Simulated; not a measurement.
# CH4Ge (singlet): one geometry, many settings at a displaced geometry (v1)

What do other methods and options give for CH4Ge (singlet) at this geometry, and how long do they take?

Program: an electronic-structure code, Gaussian basis. Level of theory: the settings change from run to run. These are calculated values, not measurements.

9 further runs of the same task are left out: 1 for a mislabelled method, 2 that didn't finish, 6 set aside as unsound or not needed.

### Step 1. What is computed

The geometry is a PBE0/def2-TZVP stationary point (not a proven minimum) with its atoms shifted at random (size 0.040 Å). No spin-orbit coupling is included. The filled d shell of Ge may be among the frozen orbitals whatever the setting's name suggests; the logs give the count.

6 atoms, charge 0, spin multiplicity 1.

Atoms are counted from 1 here; the program's logs count them from 0.

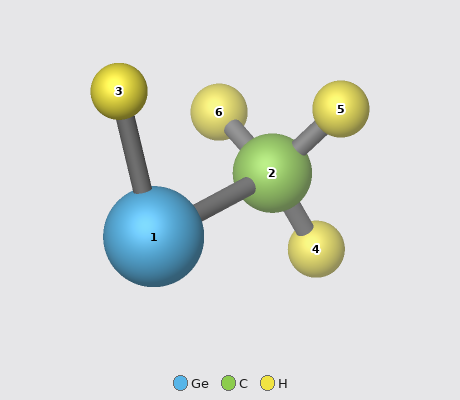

The structure; germanium blue, carbon green, hydrogen yellow; atoms are numbered from 1 in the order of the file.

### Step 2. MP2 on RHF/cc-pVDZ

in.yaml reads:

```yaml
crystal:
  periodic: [false, false, false]
  atoms:
    - {symbol: Ge, position_ang: [0.001714, -0.026385, 0.352447]}
    - {symbol: C, position_ang: [0.000881, 0.010799, -1.647701]}
    - {symbol: H, position_ang: [0.048845, 1.611875, 0.430684]}
    - {symbol: H, position_ang: [-0.053932, -0.986179, -2.108573]}
    - {symbol: H, position_ang: [0.779844, 0.580071, -2.062598]}
    - {symbol: H, position_ang: [-0.908767, 0.567052, -2.025413]}
basis:
  gaussian: {orbitals: cc-pVDZ}
magnetization: {spin_polarized: false}
correlation: {method: mp2, electrons: valence}
scf: {lower_state_search: light}
output: {forces: true}
```

Started as:

```sh
dft run in.yaml --threads 1 --pin off --events-out ev --progress --plain --max-ram 2176MiB
```

Output:

```text
Functional definition: HF
  name "HF"
  cite "Fock, Z. Phys. 61, 126 (1930) doi:10.1007/BF01340294"
  parent pbe
  exchange = exact_x
  correlation = 0
632 factors; integrals over basis functions are off by at most 1.1e-3 eV
mean field evaluation 1: about -57563.7767 eV, gradient 2.2e1 eV
mean field evaluation 2: about -57563.7781 eV, gradient 2.2e1 eV
mean field evaluation 4: about -57565.2282 eV, gradient 2.0e0 eV
mean field evaluation 8: about -57565.2531 eV, gradient 6.5e-3 eV
mean field -57565.25305844 eV, -2115.4840307678 hartree, gradient 2.2e-6 eV, S^2 0.000000; 0 other end points of the search recorded, 0 dependent functions left out; unrestricted orbitals would lower it
mean field evaluation 16: about -57565.2703 eV, gradient 1.1e-1 eV
10 core orbitals not correlated: weight in the atoms' cores, before any rotation towards them, 1.000 or more for the frozen orbitals, at most 0.000 for the correlated occupied ones
reference -57565.25305844 eV, -2115.4840307678 hartree; 11, 11 occupied and 40, 40 virtual orbitals, 632 factors
second order -6.71768577 eV of doubles, -0.00000000 eV of singles
the calculation of the forces begins
Total energy: -57571.97074422 eV, -2115.7309011666 hartree
Atom 0 at     0.001714    -0.026385     0.352447 Å, force    -0.009506     0.797249    -0.156778 eV/Å
Atom 1 at     0.000881     0.010799    -1.647701 Å, force    -2.427323    -0.688327     0.275149 eV/Å
Atom 2 at     0.048845     1.611875     0.430684 Å, force     0.005981    -0.654903     0.067656 eV/Å
Atom 3 at    -0.053932    -0.986179    -2.108573 Å, force     0.215060    -0.096041     0.001859 eV/Å
Atom 4 at     0.779844     0.580071    -2.062598 Å, force     1.882021     0.984274    -0.702669 eV/Å
Atom 5 at    -0.908767     0.567052    -2.025413 Å, force     0.333768    -0.342253     0.514783 eV/Å
Dipole moment:    -0.000788    -0.018686    -0.154905 e Å
```

It took 1.5 s on 1 thread of Arm Neoverse V1, shared host.

### Step 3. BCCD(T) on UHF/cc-pVDZ

Changes to in.yaml since step 2:

```diff
@@ -11,5 +11,4 @@
   gaussian: {orbitals: cc-pVDZ}
-magnetization: {spin_polarized: false}
-correlation: {method: mp2, electrons: valence}
-scf: {lower_state_search: light}
+magnetization: {spin_polarized: true, initial_magnetization: 0}
+correlation: {method: bccd_t, electrons: outside_noble_gas, diis_vectors: 2}
 output: {forces: true}
```

The command is unchanged.

Output, cut to the lines that bear on the results:

```text
Functional definition: HF
  name "HF"
  cite "Fock, Z. Phys. 61, 126 (1930) doi:10.1007/BF01340294"
  parent pbe
[...]
632 factors; integrals over basis functions are off by at most 1.1e-3 eV
[...]
mean field -57565.27222922 eV, -2115.4847352810 hartree, gradient 7.7e-6 eV, S^2 0.190774; 5 other end points of the search recorded, 0 dependent functions left out
determinant -57565.27222922 eV, -2115.4847352810 hartree, with singles and doubles -57572.48470388 eV, -2115.7497888359 hartree
determinant -57563.53693788 eV, -2115.4209645005 hartree, with singles and doubles -57570.57889144 eV, -2115.6797515206 hartree
15 core orbitals not correlated: weight in the atoms' cores, before any rotation towards them, 0.999 or more for the frozen orbitals, at most 0.000 for the correlated occupied ones
reference -57565.27222922 eV, -2115.4847352810 hartree; 6, 6 occupied and 40, 40 virtual orbitals, 632 factors
second order -6.10769342 eV of doubles, -0.00000000 eV of singles
cycle   1  -7.23878914 eV  change   -2.6e-2 eV  update   1.9e-2
[...]
cycle  28  -7.21868998 eV  change   -3.3e-8 eV  update   3.3e-7
perturbative correction -0.19834246 eV, -0.0072889511 hartree
[...]
Total energy: -57572.68926166 eV, -2115.7573061957 hartree
Atom 0 at     0.001714    -0.026385     0.352447 Å, force    -0.012077     0.578482     0.094890 eV/Å
Atom 1 at     0.000881     0.010799    -1.647701 Å, force    -2.392921    -0.669196     0.164985 eV/Å
Atom 2 at     0.048845     1.611875     0.430684 Å, force     0.010593    -0.438863     0.082128 eV/Å
Atom 3 at    -0.053932    -0.986179    -2.108573 Å, force     0.209355    -0.213413    -0.062084 eV/Å
Atom 4 at     0.779844     0.580071    -2.062598 Å, force     1.963143     1.027126    -0.745580 eV/Å
Atom 5 at    -0.908767     0.567052    -2.025413 Å, force     0.221908    -0.284135     0.465661 eV/Å
Dipole moment:     0.000634    -0.029826    -0.140981 e Å
```

It took 13 s on 1 thread of Arm Neoverse V1, shared host; peak memory 0.3 GiB.

From the report: ⟨S²⟩ of the determinant 0.191 (pure singlet: 0.00); correlation -7.4170 eV; largest double amplitude 0.09.

### Step 4. NEVPT2(8,7)/STO-3G

Changes to in.yaml since step 3:

```diff
@@ -10,5 +10,3 @@
 basis:
-  gaussian: {orbitals: cc-pVDZ}
-magnetization: {spin_polarized: true, initial_magnetization: 0}
-correlation: {method: bccd_t, electrons: outside_noble_gas, diis_vectors: 2}
-output: {forces: true}
+  gaussian: {orbitals: STO-3G}
+correlation: {method: sc_nevpt2, electrons: all, active_space: {window: {electrons: 8, orbitals: 7}}}
```

Same command.

Output, cut to the lines that bear on the results:

```text
Functional definition: HF
  name "HF"
  cite "Fock, Z. Phys. 61, 126 (1930) doi:10.1007/BF01340294"
  parent pbe
[...]
295 factors; integrals over basis functions are off by at most 3.3e-5 eV
[...]
mean field -56910.23032684 eV, -2091.4123893716 hartree, gradient 6.9e-6 eV, S^2 0.000000; 0 other end points of the search recorded, 0 dependent functions left out; unrestricted orbitals would lower it
reference -56910.23032684 eV, -2091.4123893716 hartree; 21, 21 occupied and 6, 6 virtual orbitals, 295 factors
state -56911.81464754 eV, -2091.4706120837 hartree
state -56911.81464754 eV, -2091.4706120837 hartree; corrected -56912.97366336 eV, -2091.5132051294 hartree
state -56911.61123105 eV, -2091.4631366654 hartree
state -56911.61123105 eV, -2091.4631366654 hartree; corrected -56913.01972366 eV, -2091.5148978143 hartree
state -56911.61123105 eV, -2091.4631366654 hartree; corrected -56913.01972366 eV, -2091.5148978143 hartree
state -56911.59937556 eV, -2091.4627009844 hartree
state -56911.59937556 eV, -2091.4627009844 hartree; corrected -56913.00641967 eV, -2091.5144089017 hartree
state -56911.61123105 eV, -2091.4631366654 hartree; corrected -56913.01972366 eV, -2091.5148978143 hartree
[...]
WARN: the results are in doubt because another end's mean lies 0.203 eV lower, and its corrected mean 0.046 eV higher
Total energy: -56913.01972366 eV, -2091.5148978143 hartree
In doubt: another end's mean lies 0.203 eV lower, and its corrected mean 0.046 eV higher
```

It took 8.5 s on 1 thread of Arm Neoverse V1, shared host.

From the report: 1,225 determinants; active occupations 2.00, 1.98, 1.97, 1.94, 0.05, 0.04, 0.02. Mind the lines of doubt at the end of the log.

### Step 5. BCCD on RHF/STO-3G

Changes to in.yaml since step 4:

```diff
@@ -11,2 +11,4 @@
   gaussian: {orbitals: STO-3G}
-correlation: {method: sc_nevpt2, electrons: all, active_space: {window: {electrons: 8, orbitals: 7}}}
+magnetization: {spin_polarized: false}
+correlation: {method: bccd, electrons: outside_noble_gas}
+output: {forces: true}
```

Same command.

Output, cut to the lines that bear on the results:

```text
Functional definition: HF
  name "HF"
  cite "Fock, Z. Phys. 61, 126 (1930) doi:10.1007/BF01340294"
  parent pbe
[...]
295 factors; integrals over basis functions are off by at most 3.3e-5 eV
[...]
mean field -56910.23032684 eV, -2091.4123893716 hartree, gradient 6.9e-6 eV, S^2 0.000000; 0 other end points of the search recorded, 0 dependent functions left out; unrestricted orbitals would lower it
[...]
15 core orbitals not correlated, not the lowest: weight in the atoms' cores, before any rotation towards them, 0.954 or more for the frozen orbitals, at most 0.050 for the correlated occupied ones
reference -56910.23032684 eV, -2091.4123893716 hartree; 6, 6 occupied and 6, 6 virtual orbitals, 295 factors
second order -2.30251037 eV of doubles, -0.00000000 eV of singles
cycle   1  -2.88215315 eV  change   -5.8e-1 eV  update   6.7e-2
[...]
cycle   9  -3.22073156 eV  change    6.1e-6 eV  update   3.2e-6
[...]
Total energy: -56913.45105839 eV, -2091.5307490733 hartree
Atom 0 at     0.001714    -0.026385     0.352447 Å, force     0.072007     1.905987    -0.836947 eV/Å
Atom 1 at     0.000881     0.010799    -1.647701 Å, force    -3.053397    -0.381336     1.528384 eV/Å
Atom 2 at     0.048845     1.611875     0.430684 Å, force    -0.036991    -1.830606    -0.069156 eV/Å
Atom 3 at    -0.053932    -0.986179    -2.108573 Å, force     0.315175    -0.248617    -0.201103 eV/Å
Atom 4 at     0.779844     0.580071    -2.062598 Å, force     2.442180     1.028294    -0.935732 eV/Å
Atom 5 at    -0.908767     0.567052    -2.025413 Å, force     0.261026    -0.473721     0.514554 eV/Å
Dipole moment:     0.000769     0.019463    -0.012966 e Å
```

Run time: 0.39 s. Hardware: 1 thread of Arm Neoverse V1, shared host.

From the report: correlation -3.2207 eV; largest double amplitude 0.11.

### Step 6. MP2 on RHF/cc-pVDZ

Changes to in.yaml since step 5:

```diff
@@ -10,5 +10,6 @@
 basis:
-  gaussian: {orbitals: STO-3G}
+  gaussian: {orbitals: cc-pVDZ, point_charges: [{charge: 1.00, position_ang: [4.581, 0.193, -0.286]}]}
 magnetization: {spin_polarized: false}
-correlation: {method: bccd, electrons: outside_noble_gas}
+hamiltonian: {pseudopotentials: {relativity: scalar}}
+correlation: {method: mp2, electrons: outside_noble_gas}
 output: {forces: true}
```

The command is unchanged.

Output, cut to the lines that bear on the results:

```text
Functional definition: HF
  name "HF"
  cite "Fock, Z. Phys. 61, 126 (1930) doi:10.1007/BF01340294"
  parent pbe
[...]
632 factors; integrals over basis functions are off by at most 1.1e-3 eV
[...]
mean field -58031.30377310 eV, -2132.6110786309 hartree, gradient 9.4e-6 eV, S^2 0.000000; 0 other end points of the search recorded, 0 dependent functions left out; unrestricted orbitals would lower it
15 core orbitals not correlated: weight in the atoms' cores, before any rotation towards them, 0.999 or more for the frozen orbitals, at most 0.000 for the correlated occupied ones
reference -58031.30377310 eV, -2132.6110786309 hartree; 6, 6 occupied and 40, 40 virtual orbitals, 632 factors
second order -6.24051444 eV of doubles, -0.00000000 eV of singles
[...]
Total energy: -58037.54428754 eV, -2132.8404133066 hartree
Relativity: scalar
Atom 0 at     0.001714    -0.026385     0.352447 Å, force    -0.051154     0.759367    -0.090818 eV/Å
Atom 1 at     0.000881     0.010799    -1.647701 Å, force    -2.458971    -0.757972     0.322391 eV/Å
Atom 2 at     0.048845     1.611875     0.430684 Å, force     0.020135    -0.638895     0.050799 eV/Å
Atom 3 at    -0.053932    -0.986179    -2.108573 Å, force     0.196847    -0.090490    -0.001708 eV/Å
Atom 4 at     0.779844     0.580071    -2.062598 Å, force     1.858870     1.069418    -0.764324 eV/Å
Atom 5 at    -0.908767     0.567052    -2.025413 Å, force     0.398023    -0.342435     0.481933 eV/Å
Dipole moment:    -0.203738    -0.032436    -0.150659 e Å
```

It took 1.5 s on 1 thread of Arm Neoverse V1, shared host.

### Step 7. CISD/6-31G*

Changes to in.yaml since step 6:

```diff
@@ -10,6 +10,5 @@
 basis:
-  gaussian: {orbitals: cc-pVDZ, point_charges: [{charge: 1.00, position_ang: [4.581, 0.193, -0.286]}]}
-magnetization: {spin_polarized: false}
-hamiltonian: {pseudopotentials: {relativity: scalar}}
-correlation: {method: mp2, electrons: outside_noble_gas}
+  gaussian: {orbitals: "6-31G*", point_charges: [{charge: -0.50, position_ang: [4.480, 0.339, -0.393]}]}
+correlation: {active_space: {ras: {orbitals: [6, 0, 37], electrons: 12, max_holes: 2, max_particles: 2}, fixed_orbitals: true}}
+scf: {lower_state_search: full}
 output: {forces: true}
```

The command is unchanged.

Output, cut to the lines that bear on the results:

```text
Functional definition: HF
  name "HF"
  cite "Fock, Z. Phys. 61, 126 (1930) doi:10.1007/BF01340294"
  parent pbe
[...]
580 factors; integrals over basis functions are off by at most 6.0e-4 eV
[...]
mean field -57558.27757274 eV, -2115.2276863963 hartree, gradient 1.7e-6 eV, S^2 0.000000; 0 other end points of the search recorded, 0 dependent functions left out
reference -57558.27757274 eV, -2115.2276863963 hartree; 21, 21 occupied and 37, 37 virtual orbitals, 580 factors
state -57564.17116756 eV, -2115.4442720113 hartree
[...]
Total energy: -57564.17116756 eV, -2115.4442720113 hartree
Atom 0 at     0.001714    -0.026385     0.352447 Å, force     0.070338     0.561029    -0.159020 eV/Å
Atom 1 at     0.000881     0.010799    -1.647701 Å, force    -2.380274    -0.522311    -0.283601 eV/Å
Atom 2 at     0.048845     1.611875     0.430684 Å, force    -0.001239    -0.392947     0.113363 eV/Å
Atom 3 at    -0.053932    -0.986179    -2.108573 Å, force     0.266066     0.221257     0.156710 eV/Å
Atom 4 at     0.779844     0.580071    -2.062598 Å, force     1.607026     0.641946    -0.459875 eV/Å
Atom 5 at    -0.908767     0.567052    -2.025413 Å, force     0.501511    -0.503517     0.629357 eV/Å
Dipole moment:     0.102775     0.034113    -0.188781 e Å
```

Run time: 3 s. Hardware: 1 thread of Arm Neoverse V1, shared host.

From the report: 69,709 determinants.

### Step 8. The runs in one table

 † marks a result that the program doubts.

```tsv
level	correlated	functions	energy (eV)	time
MP2 on RHF/cc-pVDZ	valence	61	-57571.9707	1.5 s
BCCD(T) on UHF/cc-pVDZ	outside noble gas	61	-57572.6893	13 s
NEVPT2(8,7)/STO-3G †	all	27	-56913.0197	8.5 s
BCCD on RHF/STO-3G	outside noble gas	27	-56913.4511	0.39 s
MP2 on RHF/cc-pVDZ (beside a point charge, relativity set)	outside noble gas	61	-58037.5443	1.5 s
CISD/6-31G* (beside a point charge)	outside noble gas	58	-57564.1712	3 s
```

### Step 9. Results

| quantity | value |
| --- | --- |
| runs | 6 |
| quickest | BCCD on RHF/STO-3G, 0.39 s |
| slowest | BCCD(T) on UHF/cc-pVDZ, 13 s |

**Reading.** Total energies in different bases, with other cores or another treatment of relativity can't be set against each other. BCCD(T) on UHF/cc-pVDZ took 33 times as long as BCCD on RHF/STO-3G; the jobs differ in more than the method.
